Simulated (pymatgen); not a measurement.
# X-ray and neutron powder patterns of KAlH₄

KAlH₄ in the orthorhombic space group Pnma; a = 8.823 Å, b = 5.859 Å and c = 7.387 Å. The two patterns below are simulations from the same structure, for X-rays of 1 Å and neutrons of 2.41 Å (without magnetic scattering). The axis d doesn’t depend on the wavelength, so lines of the same planes stand at the same place.

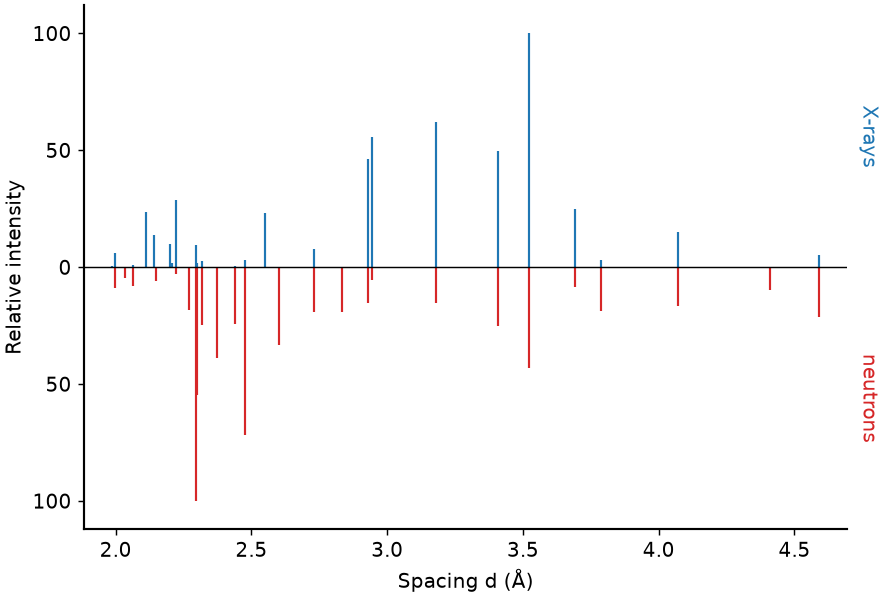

In the range that both cover, (210) (d = 3.524 Å) is the strongest line with X-rays and (022) (d = 2.295 Å) with neutrons. (022) goes from 10 % with X-rays to 100 % with neutrons. (210) goes from 100 % with X-rays to 43 % with neutrons. X-rays scatter from electrons, so K with 19 of them outweighs H with 1, and the atoms' scattering falls off towards small d. Neutrons scatter from nuclei, without such a fall-off, and with scattering lengths that have nothing to do with the number of electrons: 3.7 fm for K, 3.4 fm for Al and −3.7 fm for H. The negative sign of H means a phase opposite to that of the other nuclei. The X-ray pattern was computed with B factors of 1.2 to 1.8 Å², the neutron pattern with the atoms at rest. Both patterns are scaled to their strongest line in the range shown, and some weak lines are left out.

Run times and hardware (pymatgen, KAlH4), all on 1 thread of Arm Neoverse V2, shared host:

| run | wall time |
| --- | --- |
| X-ray powder pattern | 1.4 s |
| neutron powder pattern | 1.2 s |
